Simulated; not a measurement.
**A Fermi-surface study of Li3Mg (space group Pmm2, No. 25)**

The calculation's input:

```yaml
crystal:
  lattice:
    - [3.05125523, 0.0, 0.0]
    - [0.0, 5.05526712, 0.0]
    - [0.0, 0.0, 5.2769431]
  atoms:
    - { symbol: Li, position: [0.0, 0.0, 0.9945255] }
    - { symbol: Li, position: [0.5, 0.0, 0.49340361] }
    - { symbol: Li, position: [0.5, 0.5, 0.83600699] }
    - { symbol: Mg, position: [0.0, 0.5, 0.3427309] }
basis:
  ecutwfc: 420
kpoints:
  mp_grid: { grid: [14, 8, 8] }
hamiltonian:
  xc: pbesol
  pseudopotentials: { kind: paw }
scf:
  occupations: { method: gaussian, width: 0.05 }
output:
  forces: true
  eigenvalues: true
  eigenstates:
    nscf_kmesh: { grid: [28, 16, 16] }
    top_band: c6
    de_dk: true
    localisation: true
  stress: true
checkpoint:
  write: ck
  compress: false
  write_wavefunctions: false
  write_every: 100000
```

Run with:

```sh
dft run input.yaml --threads 1 --pin off --max-ram 3072MiB --backend cpu --events-out ev --progress --plain --runs-dir out
```

The calculation used DFT PBEsol, scalar-relativistic, plane waves, PAW; levels and slopes on a dense k mesh at the converged density. No spin polarisation. k mesh for the levels: 28×16×16. The geometry was not relaxed. The cell comes from a database of computed structures, not from a measurement.

Part 1: The sheets

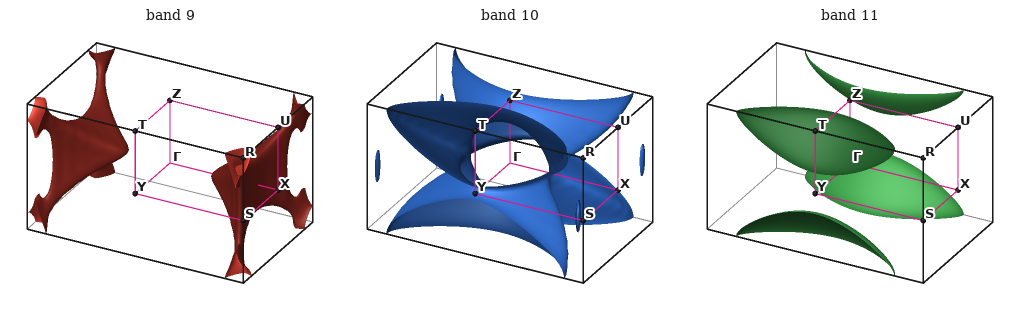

Fermi surface of this crystal. Each panel holds one band. The brighter face of a sheet looks towards empty states.

Q: Summarise the topology of this Fermi surface.

A: Three bands cross the Fermi level; this is a three-dimensional metal.

Band 9: an open sheet between a filled part that runs through the repeated zones in all directions and an empty one that does so in two.
Band 10: an open sheet between a empty part that runs through the repeated zones in all directions and a filled one that does so in two and specks under 0.04 % of the zone, which the mesh doesn't resolve and which may come from the interpolation.
Band 11: one electron pocket centred at T (11 % of the zone).
A pocket cut by a face of the zone is counted once with the part on the opposite face.
The shape of the surface of band 10 changes its kind within 0.05 eV of this level, so small parts may appear, vanish, join or separate.

Q: What does the calculation give for N(E_F) and the Drude plasma frequency?

A: The density of states at the Fermi level is 1.7 states/eV per primitive cell. The intraband plasma frequencies along the cartesian axes x, y and z of the cell as given are 5.6, 5.6 and 5.3 eV.

Part 2: Weight on the atoms

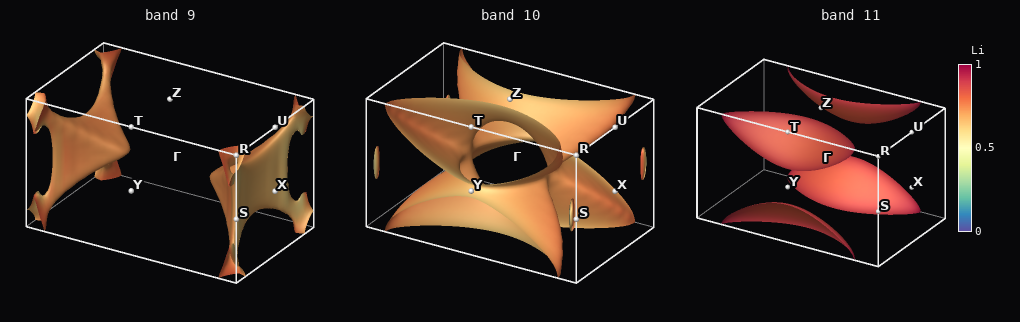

Fermi surface of this crystal, coloured by the weight of the states on Li (Voronoi cells).

Q: On which elements do the states at the Fermi level lie?

A: Band 9: Li (70 %) and Mg (30 %). Band 10: Li (71 %) and Mg (29 %). Band 11: Li (86 %) and Mg (14 %).

Part 3: Speeds

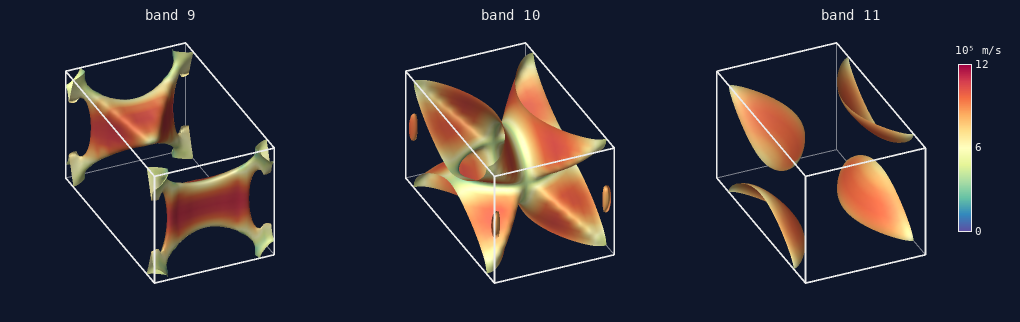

Fermi surface of this crystal, coloured by the Fermi speed.

Q: Give the range and mean of the Fermi speed for each band.

A: Band 9: 4.3 to 11 × 10⁵ m/s over most of the sheet, 7.5 × 10⁵ m/s on average over states. Band 10: 4.2 to 10 × 10⁵ m/s over most of the sheet, 7.7 × 10⁵ m/s on average over states. Band 11: 6.9 to 9.7 × 10⁵ m/s over most of the sheet, 8.7 × 10⁵ m/s on average over states.

Q: Which of these bands adds most to the density of states at the Fermi level?

A: Band 10, with 0.78 of 1.7 states/eV per cell.

Part 4: Quantum oscillations

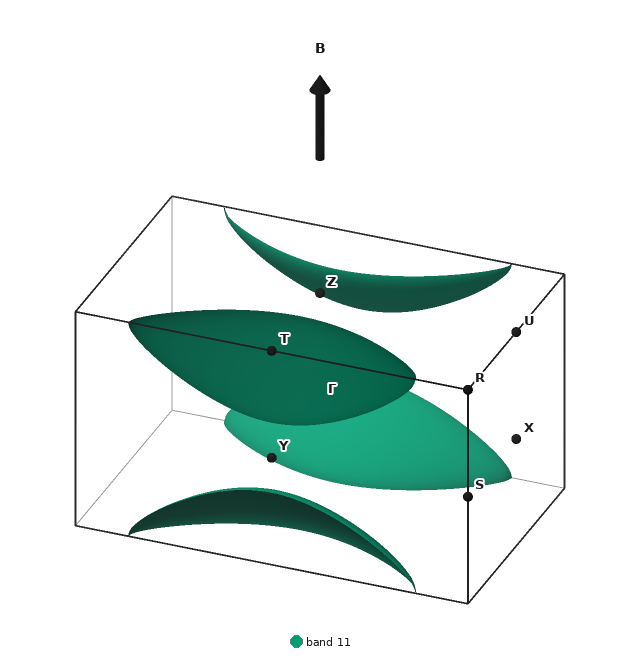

A band of this crystal with a closed pocket at the Fermi level (other bands may have more); the arrow B points along [001]. One band is drawn. The brighter face of a sheet looks towards empty states. Conventional cell: a = 3.05 Å, b = 5.06 Å, c = 5.28 Å, α = 90.00°, β = 90.00°, γ = 90.00°.

Q: Estimate the largest cross-section normal to [001], and the quantum-oscillation frequency for a field along [001], of the pocket of band 11 at T.

A: The electron pocket of band 11 at T: about 0.77 Å⁻², so F = ħA/2πe ≈ 8.1 kT; it holds 0.22 electrons per cell.

Part 5: Cuts and bands

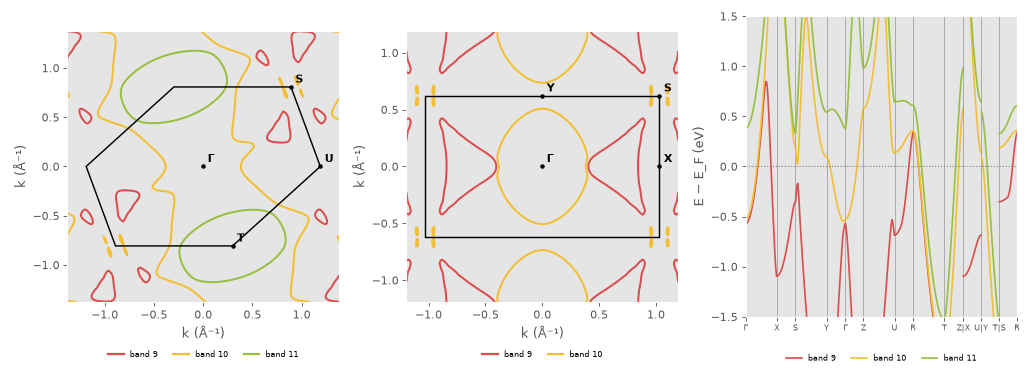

This crystal: cuts through the Fermi surface in the plane through Γ, U and S and the plane through Γ, X and Y, and the bands that cross the Fermi level.

Q: Give each band's level at the labelled points, in eV from the Fermi level.

A:
| band | Γ | X | Z | U | Y | S |
| --- | --- | --- | --- | --- | --- | --- |
| band 9 | −0.57 | −1.09 | below | −0.69 | below | −0.35 |
| band 10 | −0.53 | above | +0.58 | +0.14 | +0.10 | +0.19 |
| band 11 | +0.38 | above | +0.98 | +0.65 | +0.54 | +0.33 |

Negative values are filled states; "above" and "below" lie outside the plotted window.

Necks and pockets thinner than about two mesh steps aren't resolved, so separate pockets may in truth be joined.

The run (self-consistency and the dense mesh) took 4.2 min on 1 thread of Arm Neoverse N1 (shared host), peak memory 0.96 GiB.
